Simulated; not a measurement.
# TaCoCO (interface cell): what the fields show

Input file:

```
crystal:
  lattice:
    - [3.1393032033, 0.0, 0.0]
    - [0.0, 3.1393032033, 0.0]
    - [15.6927221473, 15.6927221473, 20.8113903813]
  atoms:
    - { symbol: Ta, position: [0.3799025101, 0.3799025101, 0.0240253049] }
    - { symbol: C, position: [0.8799025101, 0.8799025101, 0.0240253049] }
    - { symbol: Ta, position: [0.3467122694, 0.3467122694, 0.1306891339] }
    - { symbol: C, position: [0.8467122694, 0.8467122694, 0.1306891339] }
    - { symbol: Ta, position: [0.3135220288, 0.3135220288, 0.2373529628] }
    - { symbol: C, position: [0.8135220288, 0.8135220288, 0.2373529628] }
    - { symbol: Ta, position: [0.2803317881, 0.2803317881, 0.3440167917] }
    - { symbol: C, position: [0.7803317881, 0.7803317881, 0.3440167917] }
    - { symbol: Ta, position: [0.2471415475, 0.2471415475, 0.4506806206] }
    - { symbol: C, position: [0.7471415475, 0.7471415475, 0.4506806206] }
    - { symbol: Co, position: [0.2471415475, 0.2471415475, 0.5506806206], spin: 2.52 }
    - { symbol: O, position: [0.7471415475, 0.7471415475, 0.5506806206], spin: 0.34 }
    - { symbol: Co, position: [0.2803317881, 0.2803317881, 0.6440167917], spin: 2.52 }
    - { symbol: O, position: [0.7803317881, 0.7803317881, 0.6440167917], spin: 0.34 }
    - { symbol: Co, position: [0.3135220288, 0.3135220288, 0.7373529628], spin: 2.52 }
    - { symbol: O, position: [0.8135220288, 0.8135220288, 0.7373529628], spin: 0.34 }
    - { symbol: Co, position: [0.3467122694, 0.3467122694, 0.8306891339], spin: 2.52 }
    - { symbol: O, position: [0.8467122694, 0.8467122694, 0.8306891339], spin: 0.34 }
    - { symbol: Co, position: [0.3799025101, 0.3799025101, 0.9240253049], spin: 2.52 }
    - { symbol: O, position: [0.8799025101, 0.8799025101, 0.9240253049], spin: 0.34 }
basis:
  ecutwfc: 420
kpoints:
  mp_grid: { grid: [11, 11, 2] }
hamiltonian:
  xc: pbesol
scf:
  occupations: { method: gaussian, width: 0.1 }
output:
  forces: true
  stress: true
  eigenvalues: true
  populations: true
  write_density: true
  write_potential: true
  elf: true
  volumetric_format: npy
magnetization:
  spin_polarized: true
relax:
  adjacent_minimum: "off"
  f_tol: 0.02
  max_steps: 70
  cell: { fix: [a, b, gamma], stress_tol: 0.15 }
```

Run with:

```sh
dft run input.yaml --threads 4 --pin off --max-ram 10240MiB --backend cpu --events-out ev --progress --plain --runs-dir out
```

The fields are those of the run's last geometry, not of the input's.

The SCF solution may not be the lowest one; the program warned that another magnetic order may lie lower; spin-polarised.

All numbers below come from DFT PBEsol, scalar-relativistic, plane waves, PAW.

The density is the valence pseudo-density of a PAW calculation; it isn't the true density close to the nuclei.

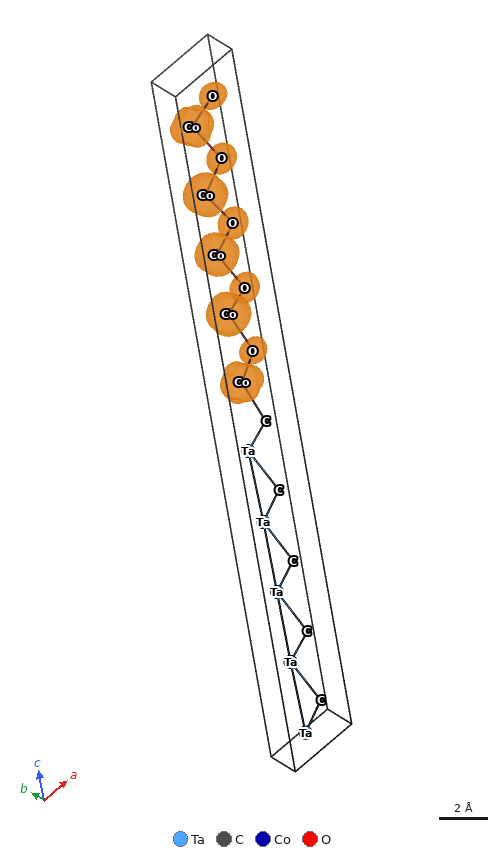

Figure 1. Isosurface of the spin density (up minus down) at +0.08 e/Å³ (orange), seen slightly off an axis. Sticks mark near contacts.

> Describe the spin distribution.

The spin density sits on Co: +2.3 μB (×3) and +1.7 μB (×2) in one cell of 20 atoms, with smaller moments on other sites: O (up to +0.33 μB): parallel moments (a ferromagnetic arrangement) in this solution. The cell of the calculation (20 atoms) carries 12.5 μB of net spin moment.

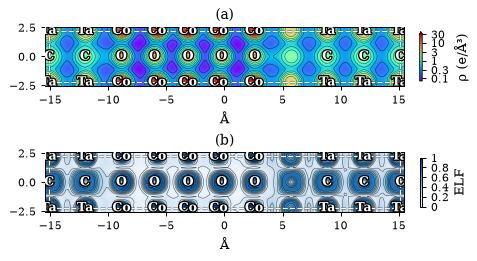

Figure 2. (a) valence pseudo-density; (b) electron localisation function on the (110) plane of the calculation cell.

> Interpret the plot.

- The section cuts through Ta, C, Co and O sites.
- Atoms just off the plane (Ta, 0.3 Å away and C, 0.3 Å away) can leave unmarked features too.
- Ta–C (2.22 Å): the density is about 0.58 e/Å³ at the midpoint; the ELF peaks at about 0.75 in the valence shell of C, 0.7 Å from its nucleus, and is about 0.25 at the midpoint.
- Ta–Ta (3.12 Å): the density is about 0.25 e/Å³ at the midpoint; the ELF is about 0.30 at the midpoint: no localised pair shows between them.
- Between the atoms the lowest density in this plane is 0.07 e/Å³.
- The features right at Ta and Co lie inside the PAW spheres, where the map follows smoothed inner orbitals and isn't to be read closely.

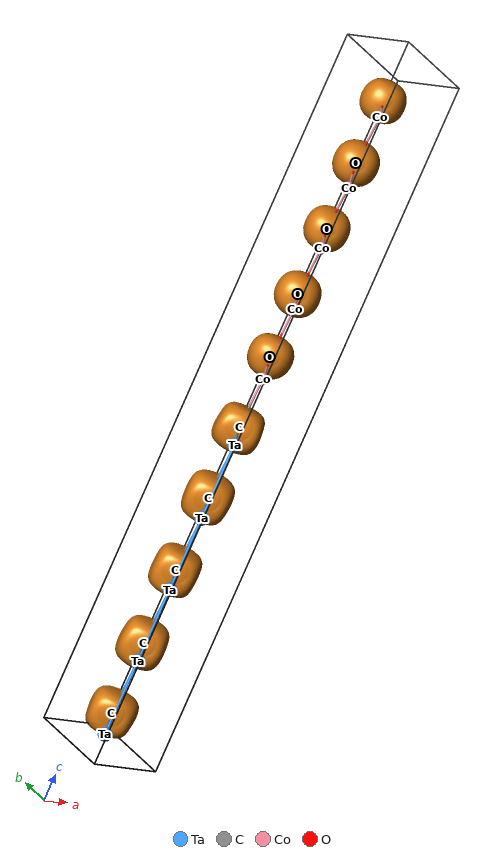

Figure 3. Isosurface of the ELF at 0.65 (orange), seen at an oblique angle. Only the valence region is drawn (cores and ρ < 0.01 e/Å³ removed). Sticks mark near contacts.

> Identify the bonds, lone pairs and shells in this picture.

The ELF exceeds this value in five regions wrapped around C (the valence shell of each) and five regions wrapped around O (the valence shell of each), counted in one cell of 20 atoms. Any copies at cell faces, edges or corners count once. Profiles from the grid: Co–O (1.89 Å): the ELF peaks at about 0.80 in the valence shell of O, 0.6 Å from its nucleus, and is about 0.15 at the midpoint: no shared electron pair shows on this line. Co–C (1.96 Å): the ELF peaks at about 0.75 in the valence shell of C, 0.6 Å from its nucleus, and is about 0.25 at the midpoint.

Timing: the PBEsol cell relaxation behind this (20 atoms in its input) took 17 min on 4 threads of Intel Xeon Platinum 8375C (Ice Lake), with a peak memory of 2.9 GiB. The host was shared with other jobs. The program was a development build.
